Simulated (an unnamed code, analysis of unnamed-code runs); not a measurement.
# How often does N try the jump in Al3GaN4 (Pm)?, part 2 of 2

Aim: the prefactor of a hop in Al3GaN4 (Pm) (V_N hop (3.1 Å), charge 0) from the modes of the moving atom at the start and at the top of a path found beforehand. Model: a cell of 96 host atoms with 1 N taken out.

unnamed code; plane-wave PAW DFT, PBEsol; finite-difference force constants of the moving atom alone.

So far. Step 2 (Vibrations of the moving atom at the start point): The three modes are 598, 625 and 635 cm⁻¹: all real, a minimum for this atom with the others held.

## 3. Vibrations of the moving atom at the top of the path

The same at the top, where the mode along the path should be imaginary.

The input, q0_M1.top.modes/input.yaml:

```yaml
crystal:
  lattice:
    - [10.08692303, 0.0, 0.00025291]
    - [0.0, 9.39015873, 0.0]
    - [-0.00644803, 0.0, 10.83602103]
  atoms:
    - { symbol: Al, position: [0.25082929, 0.16495101, 0.08593811] }
    - { symbol: Al, position: [0.00180178, 0.16503388, 0.4179004] }
    - { symbol: Al, position: [0.00114353, -0.00056956, 0.16663439] }
    - { symbol: Ga, position: [0.25121277, 0.00066514, 0.33558078] }
    - { symbol: "N", position: [0.0573374, -5.398e-05, 0.33340634] }
    - { symbol: "N", position: [0.06192289, 0.16539066, 0.08361168] }
    - { symbol: "N", position: [0.31216514, 0.17433916, 0.4206459] }
    - { symbol: "N", position: [0.31297433, 0.00027585, 0.16653731] }
    - { symbol: Al, position: [0.24970601, 0.16898259, 0.58496279] }
    - { symbol: Al, position: [-9.838e-05, 0.16559371, 0.91770501] }
    - { symbol: Al, position: [-0.00138418, 0.00021227, 0.66619035] }
    - { symbol: Ga, position: [0.24928283, -0.00057372, 0.83420105] }
    - { symbol: "N", position: [0.05473657, -0.00080663, 0.83335206] }
    - { symbol: "N", position: [0.06121848, 0.16619078, 0.58404369] }
    - { symbol: "N", position: [0.3126025, 0.16495948, 0.92269287] }
    - { symbol: "N", position: [0.31121529, 0.00227283, 0.66337191] }
    - { symbol: Al, position: [0.25203354, 0.49959899, 0.08673252] }
    - { symbol: Al, position: [0.00310935, 0.49935857, 0.41770127] }
    - { symbol: Al, position: [0.00202653, 0.33239936, 0.16459682] }
    - { symbol: Ga, position: [0.24905414, 0.34535701, 0.33363171] }
    - { symbol: "N", position: [0.05268727, 0.33180416, 0.33282101] }
    - { symbol: "N", position: [0.06313622, 0.49900935, 0.08395695] }
    - { symbol: "N", position: [0.39909605, 0.53484408, 0.50452654] }
    - { symbol: "N", position: [0.31380835, 0.33209618, 0.16355751] }
    - { symbol: Al, position: [0.25323134, 0.50477493, 0.59956877] }
    - { symbol: Al, position: [-0.00152332, 0.49956848, 0.91868129] }
    - { symbol: Al, position: [0.00325066, 0.33245253, 0.6668236] }
    - { symbol: Ga, position: [0.24798905, 0.33205499, 0.83966682] }
    - { symbol: "N", position: [0.05443093, 0.33309272, 0.83496726] }
    - { symbol: "N", position: [0.06440283, 0.4997784, 0.58385907] }
    - { symbol: "N", position: [0.31224007, 0.50024784, 0.92329396] }
    - { symbol: "N", position: [0.30830743, 0.33139983, 0.67150701] }
    - { symbol: Al, position: [0.25127501, 0.83350896, 0.08942242] }
    - { symbol: Al, position: [0.00328598, 0.83351526, 0.41760643] }
    - { symbol: Al, position: [0.00474665, 0.66587538, 0.16616808] }
    - { symbol: Ga, position: [0.25682496, 0.6494192, 0.34281186] }
    - { symbol: "N", position: [0.05726558, 0.66571012, 0.33468704] }
    - { symbol: "N", position: [0.06229314, 0.83337597, 0.08444094] }
    - { symbol: "N", position: [0.31140657, 0.83043355, 0.42162766] }
    - { symbol: "N", position: [0.3142088, 0.6652313, 0.1678429] }
    - { symbol: Al, position: [0.24687, 0.83603874, 0.5859488] }
    - { symbol: Al, position: [-0.00173165, 0.83338297, 0.91868588] }
    - { symbol: Al, position: [0.00341504, 0.6677036, 0.66724506] }
    - { symbol: Ga, position: [0.24445025, 0.67045564, 0.84494482] }
    - { symbol: "N", position: [0.05150641, 0.66639002, 0.83657829] }
    - { symbol: "N", position: [0.05919632, 0.83503152, 0.5839797] }
    - { symbol: "N", position: [0.31270278, 0.8364318, 0.92640008] }
    - { symbol: "N", position: [0.29722305, 0.67812112, 0.67932406] }
    - { symbol: Al, position: [0.75050084, 0.16511155, 0.08163068] }
    - { symbol: Al, position: [0.50005709, 0.16840368, 0.41455542] }
    - { symbol: Al, position: [0.50147142, -0.00107942, 0.16387784] }
    - { symbol: Ga, position: [0.74907745, -0.00117497, 0.33235121] }
    - { symbol: "N", position: [0.55469581, -0.00052395, 0.3320087] }
    - { symbol: "N", position: [0.56194844, 0.16566089, 0.08071784] }
    - { symbol: "N", position: [0.81390733, 0.16448899, 0.41959243] }
    - { symbol: "N", position: [0.81183793, -0.00101196, 0.16232308] }
    - { symbol: Al, position: [0.7499701, 0.16634447, 0.58237437] }
    - { symbol: Al, position: [0.49980487, 0.16559532, 0.91488013] }
    - { symbol: Al, position: [0.49961654, -0.00119425, 0.66315765] }
    - { symbol: Ga, position: [0.74816038, -0.0009464, 0.83135798] }
    - { symbol: "N", position: [0.55441035, -0.00080321, 0.83012844] }
    - { symbol: "N", position: [0.56060566, 0.1680854, 0.58081753] }
    - { symbol: "N", position: [0.81194867, 0.16536683, 0.91830855] }
    - { symbol: "N", position: [0.809474, -0.00100429, 0.661536] }
    - { symbol: Al, position: [0.7510783, 0.49963266, 0.08129233] }
    - { symbol: Al, position: [0.53888045, 0.50117341, 0.41222451] }
    - { symbol: Al, position: [0.50225065, 0.33284368, 0.16230173] }
    - { symbol: Ga, position: [0.75720991, 0.32877301, 0.32896768] }
    - { symbol: "N", position: [0.56276097, 0.3308204, 0.32786542] }
    - { symbol: "N", position: [0.56245699, 0.49956902, 0.07976204] }
    - { symbol: "N", position: [0.81181569, 0.49921767, 0.41810587] }
    - { symbol: "N", position: [0.81368182, 0.33231642, 0.15921497] }
    - { symbol: Al, position: [0.75475087, 0.49767952, 0.58487399] }
    - { symbol: Al, position: [0.49956962, 0.50025907, 0.91346875] }
    - { symbol: Al, position: [0.49675681, 0.33375356, 0.66158819] }
    - { symbol: Ga, position: [0.74905301, 0.33227916, 0.83178591] }
    - { symbol: "N", position: [0.55485333, 0.33315714, 0.82880812] }
    - { symbol: "N", position: [0.81076853, 0.49948278, 0.91770173] }
    - { symbol: "N", position: [0.81450175, 0.33099799, 0.66287855] }
    - { symbol: Al, position: [0.75067325, 0.83251132, 0.08151001] }
    - { symbol: Al, position: [0.49954368, 0.82953121, 0.41453376] }
    - { symbol: Al, position: [0.50291105, 0.66620676, 0.16238891] }
    - { symbol: Ga, position: [0.75915086, 0.67054861, 0.32827655] }
    - { symbol: "N", position: [0.56702294, 0.67009294, 0.32556723] }
    - { symbol: "N", position: [0.56206172, 0.83249502, 0.07957341] }
    - { symbol: "N", position: [0.8153485, 0.83430233, 0.41954684] }
    - { symbol: "N", position: [0.81626733, 0.66595471, 0.15897865] }
    - { symbol: Al, position: [0.74933904, 0.83099459, 0.58211316] }
    - { symbol: Al, position: [0.49955611, 0.83122203, 0.91303858] }
    - { symbol: Al, position: [0.48281412, 0.66372496, 0.65174119] }
    - { symbol: Ga, position: [0.74628984, 0.66547433, 0.82953896] }
    - { symbol: "N", position: [0.55162542, 0.66386797, 0.82291006] }
    - { symbol: "N", position: [0.55990309, 0.830678, 0.5801662] }
    - { symbol: "N", position: [0.81031838, 0.83230119, 0.91771099] }
    - { symbol: "N", position: [0.81387148, 0.66561282, 0.66160857] }
  symmetry: { detect: false }
basis:
  ecutwfc: 420
  xc_grid: 2
hamiltonian:
  xc: pbesol
kpoints:
  mp_grid: { grid: [1, 1, 1], shift: [0.25, 0.25, 0.25] }
magnetization:
  spin_polarized: true
  initial_magnetization: 1
  spin_locking: { lock_magnetization: hard }
scf:
  occupations: { method: fixed }
  max_iter: 150
phonons:
  supercell: [1, 1, 1]
  displaced_sites: [22]
  amplitude: 0.02
```

Started as:

```console
dft run input.yaml --threads 32 --pin off --max-ram 84787MiB --backend cuda --events-out ev --progress --plain --runs-dir out --max-vram 78GiB
```

Numbers of over 12 decimals in the logs are rounded to 6 here.

Log:

```text
[...]
Crystal: 95 atoms, lattice volume = 1026.364 Å³
Basis set: ecut = 420 eV, 20007 PW (Γ), exchange–correlation on 144×128×150 points (8 copies of the dense FFT grid, shifted against one another)
Bands: 345, of which v1, the nominal top of the filled ones, is band 250 counted from 1 (249 counted from 0)
Symmetry: 1 space group operations
k-points: 1
[...]
Starting moments: Σ|m| = 1 μB on 95 of 95 sites
[...]
SCF 1 converged in 12 iterations: F = -81701.326210 eV  dr2 = 1.22e-8
[...]
SCF iter   1: F=—  HF=-81701.325409 eV  |F-HF|=—  |Δ(HF+E_count)|=         —  Δρ=6.20e-7 (↑6.20e-7 ↓6.18e-7)  dr2=1.11e-8  dr2_m=1.72e-10  M=1.000 μB ∫|m|=1.114 μB  β_m=0.30  ethr=3.64e-8  ⟨swp⟩=3.0  Hψ=4095  notcnv=0  defer=186
[...]
SCF 2 converged in 4 iterations: F = -81701.326210 eV  dr2 = 1.73e-10
[...]
SCF 3 converged in 9 iterations: F = -81701.321417 eV  dr2 = 5.30e-11
[...]
SCF 4 converged in 7 iterations: F = -81701.321432 eV  dr2 = 1.17e-11
[...]
SCF 5 converged in 9 iterations: F = -81701.325664 eV  dr2 = 3.03e-11
[...]
SCF 6 converged in 6 iterations: F = -81701.324591 eV  dr2 = 3.19e-11
[...]
SCF 7 converged in 9 iterations: F = -81701.322979 eV  dr2 = 6.09e-11
[...]
SCF 8 converged in 7 iterations: F = -81701.322927 eV  dr2 = 9.25e-12
SCF converged after 4 iterations
[...]
transpose residual: 7.7e-3 eV/Å²
[...]
frequencies among the named sites at Γ of the cell (cm⁻¹): -306.34 329.03 933.53
  unstable modes among the named sites: 1
  frequencies as built, with no sum rule (cm⁻¹): -306.34 329.03 933.53
  zero-point energy: 0.078269 eV/cell   skipped modes (ω ≤ 0): 1, of them read as no rigid motion or as one in doubt: 1 (1.000e0 modes/cell left out, lowest -306.34 cm⁻¹)
[...]
```

Run time: 7 s. Hardware: 1 × NVIDIA GB200 with 32 threads of Arm Neoverse V2, shared host; peak memory 2.1 GiB.

This step gave:

```yaml
free_energy: -81701.3262 eV
total_moment: 1 μB
integral_of_the_absolute_spin_density: 1.111 μB
spin_contamination: 0.003721
frequencies_of_moving_atom: -306.3, 329.0, 933.5 cm⁻¹ (negative: imaginary)
```

The three modes are 306i, 329 and 934 cm⁻¹: one imaginary, a saddle of first order for this atom with the others held.

## 4. Attempt frequency and hop rate

Analysis of the runs above: harmonic transition-state theory from the moving atom's modes alone (Vineyard), PBEsol.

It gives:

* attempt frequency: 23.17 THz

Table of hop rate by temperature:

| temperature (K) | hop rate (1/s) |
| --- | --- |
| 200 | 1.5e-50 |
| 300 | 1.7e-29 |
| 400 | 5.8e-19 |
| 600 | 2.0e-8 |
| 800 | 0.00368 |
| 1000 | 5.32 |

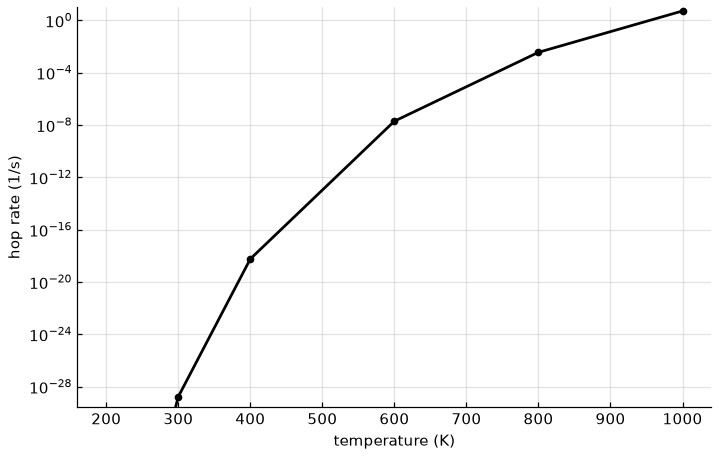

Hop rate against temperature.

## 5. Outcome

| Property | Result |
| --- | --- |
| attempt frequency (attempt frequency and hop rate) | 23.2 THz |

In words: The attempt frequency, the product of the three frequencies at the start over that of the two real ones at the top (Vineyard), is 23.2 THz. With the barrier of 2.51 eV it gives 2.0e-08 hops a second at 600 K along this one path; equivalent neighbouring sites multiply that. The host's atoms were held, though they move along the path too, so the prefactor is rough. What this leaves open: one k-point off the zone centre stands for the whole zone; PBEsol makes the gap too small and tends to spread out bound carriers.

[Logs are printed without paths, hosts, clocks, repeated set-up lines and the standing remarks that a program may print on its own settings, such as how far it seeks lower states.]

[Hosts, paths, dates, database ids (printed as entryN), source tags and the programs' standing remarks are cut or masked in the printed files.]
